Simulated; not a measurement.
```
Sn Ti
1.0
     4.65300    0.00000    0.00000
    -2.32650    4.02962    0.00000
     0.00000    0.00000    5.70000
Sn Ti
2 4
Direct
  0.66667 0.33333 0.75000
  0.33333 0.66667 0.25000
  0.00000 0.00000 0.50000
  0.00000 0.00000 0.00000
  0.66667 0.33333 0.25000
  0.33333 0.66667 0.75000
```

Space group P6₃/mmc.

Method: Kohn-Sham DFT of a periodic cell, PBEsol, spin-orbit coupling, built-in PAW.

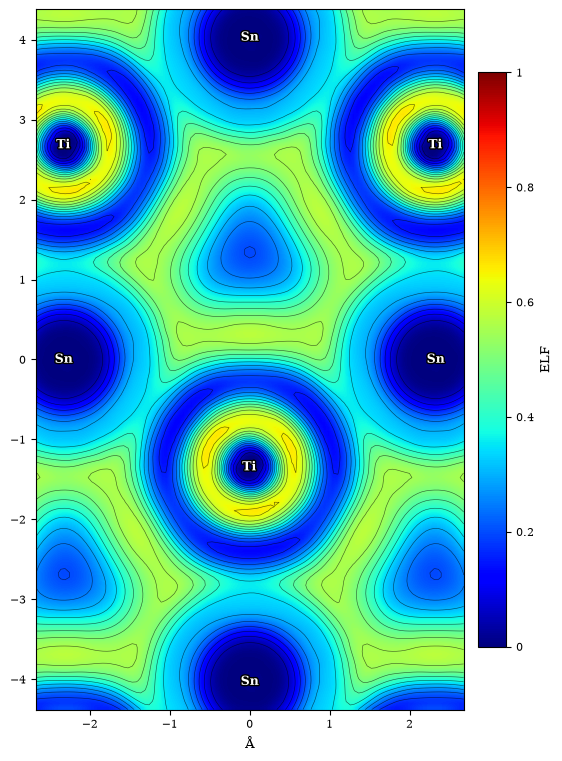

Ti₂Sn. ELF on the (001) plane of the conventional cell.

Core electrons are frozen (PAW), and the valence fields are smoothed inside the atomic spheres.

What does the map show?

Answer. Atoms in the plane: Sn and Ti.
Ti–Sn (2.69 Å): the ELF is about 0.30 at the midpoint.
The features right at Ti lie inside the PAW spheres, where the map follows smoothed inner orbitals and isn't to be read closely.

Run time: the PBEsol band structure with spin-orbit coupling behind this (6 atoms in its input) took 3.8 min on 2 threads of Intel Xeon at 2.5 GHz (Skylake/Cascade Lake), with a peak memory of 1.6 GiB. The host was shared with other jobs. The program was a development build.
